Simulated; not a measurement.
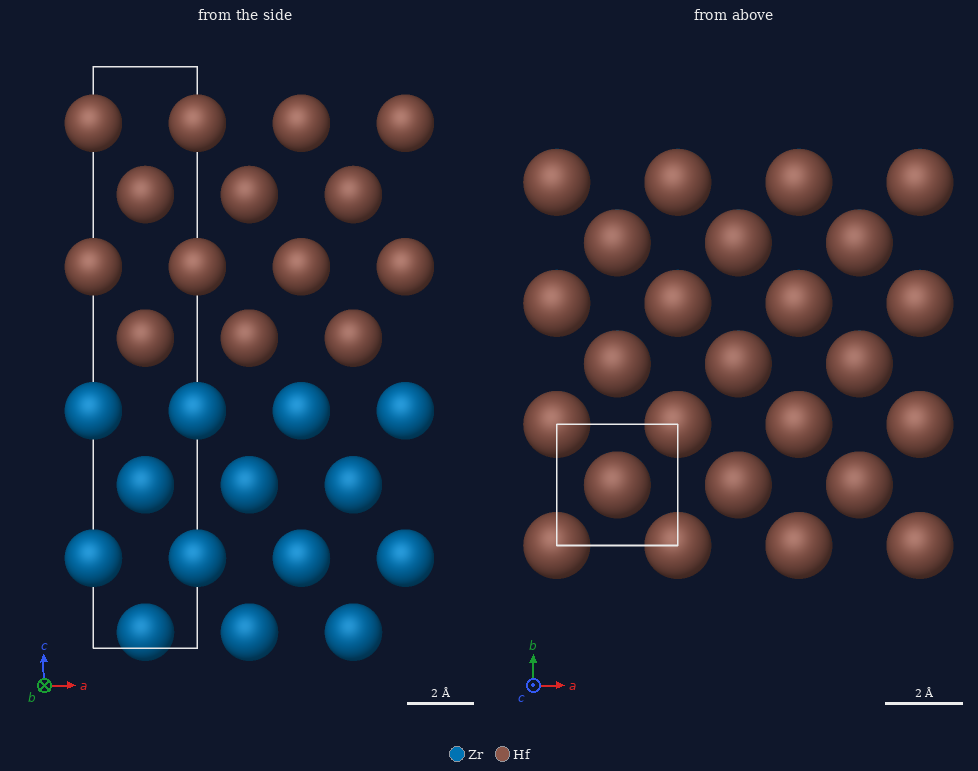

A spheres-only picture of a periodic stack of two materials, seen from the side and from above; the box is the simulation cell in a reduced setting, and 3×3 cells are drawn in the plane (a layer on the cell's face shows at both ends).

Question: Which crystals and which planes make up the interface?

Answer: Zr (1 0 0) (Fm-3m, 4 atoms) and Hf (1 0 0) (Fm-3m, 4 atoms).

Question: Give the in-plane cell and the period of the stack.

Answer: The in-plane vectors are 3.16 and 3.16 Å long, those of Zr, to which Hf is strained; the stack repeats after 17.7 Å.

The atoms and the stacking vector were relaxed with DFT PBEsol, scalar-relativistic, plane waves, PAW, the in-plane cell held. The two parents, named as they started, are listed structures, not always the stable forms, and thin layers can change their stacking on relaxation.

The PBEsol cell relaxation behind this (8 atoms in its input) needed 4.3 min of wall time on one thread (processor not recorded). The program was a development build.
